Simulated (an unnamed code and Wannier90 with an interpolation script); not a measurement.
# Density of states of PbS: r²SCAN and G₀W₀

Galena (PbS) in the cubic space group Fm3̄m; a = 5.931 Å. r²SCAN levels and G₀W₀ quasiparticle levels, both computed with the unnamed code and interpolated to a dense mesh through Wannier functions; each level is drawn as a Gaussian (σ = 0.28 eV), and only the bands next to the gap are shown, the empty ones as far up as the interpolation can be trusted.

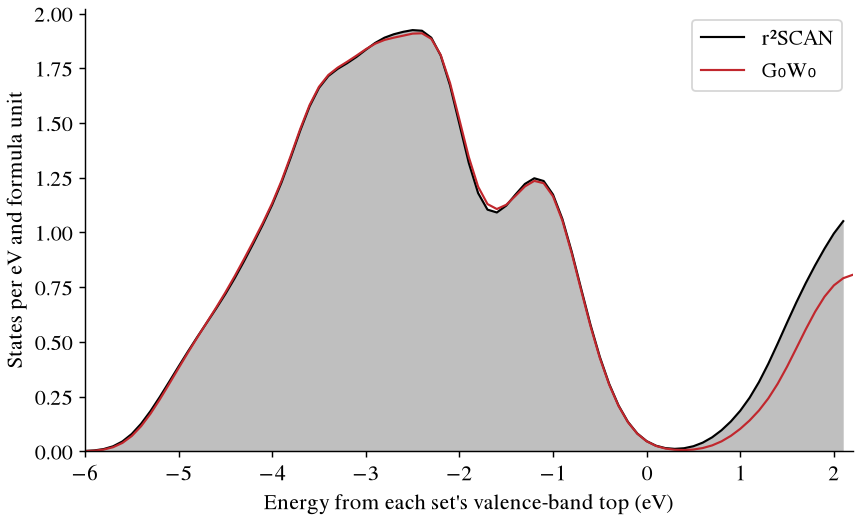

The quasiparticle correction widens the gap from 0.61 to 0.76 eV. The filled bands in the plot are 5.40 eV wide in r²SCAN and 5.36 eV in G₀W₀. Spin–orbit coupling is left out. It splits the 6p states of Pb by over 1 eV, which narrows such gaps, often by several tenths of an eV. With larger bases and denser meshes the G₀W₀ gap would still shift a little. It also depends on the r²SCAN levels that it starts from.

Measured cost of this study's runs, whether or not they are used above (r2SCAN, PbS, 2 atoms), on shared hosts:

| program | run | k-mesh | cutoff | empty bands | screening cutoff | frequencies | hardware | wall time |
| --- | --- | --- | --- | --- | --- | --- | --- | --- |
| unnamed code | G0W0 | 6×6×6 | 500 eV | 239 | 160 eV | contour deformation | 14 threads of Arm Neoverse V2 | 78 s |

Each time is that of one step. Some steps read the files of earlier runs, which need not all be listed here.
